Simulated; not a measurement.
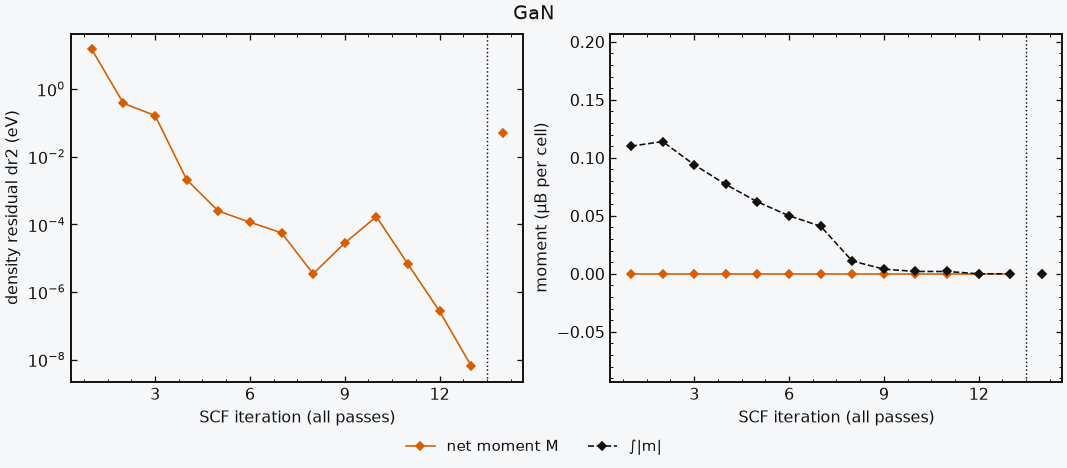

The plot shows the SCF iterations of a calculation: density residual dr2, magnetic moments. The run starts with a semilocal functional; after that each stretch between dotted lines is one SCF of the hybrid functional between two exact rebuilds of the exchange operator by the outer loop. dr2 is the charge part; the magnetisation has a residual of its own.

GaN (2 atoms in the cell), run with an electronic-structure code.

```
crystal:
  lattice:
    - [9.0, 0.0, 0.0]
    - [0.0, 9.3, 0.0]
    - [0.0, 0.0, 3.391066942]
  atoms:
    - { symbol: Ga, position: [0.5, 0.5, -0.0174988415], spin: 0.5 }
    - { symbol: "N", position: [0.5, 0.5, 0.4824988415], spin: 0.5 }
basis:
  ecutwfc: 420
  xc_grid: 1
kpoints:
  mp_grid: { grid: [1, 1, 18] }
hamiltonian:
  xc: pbe0
  dispersion: d4
scf:
  occupations: { method: gaussian, width: 0.05 }
output:
  forces: true
  eigenvalues: true
  stress: true
magnetization:
  spin_polarized: true
```

Run as:
```bash
dft run input.yaml --threads 2 --pin off --max-ram 5120MiB --backend cpu --events-out ev --progress --plain --runs-dir out
```

> Was self-consistency reached?

It was still iterating, at step 14, when the time limit ended it. There are 2 passes, of 13 and 1 iterations. The program keeps the magnetisation out of the quasi-Newton mixer until iteration 6 and then restarts the mixer with it.

> What happens to the magnetisation?

The net moment stays at 0.00 μB per cell, though in an unconverged run this needn't be final.

A run of the calculation behind this (2 atoms in its input) was stopped at its time limit after 3 min of wall time on 2 threads of Intel Xeon at 2.5 GHz (Skylake/Cascade Lake), with a peak memory of 3.3 GiB. The host was shared, so the time is rough. The program was a development build.
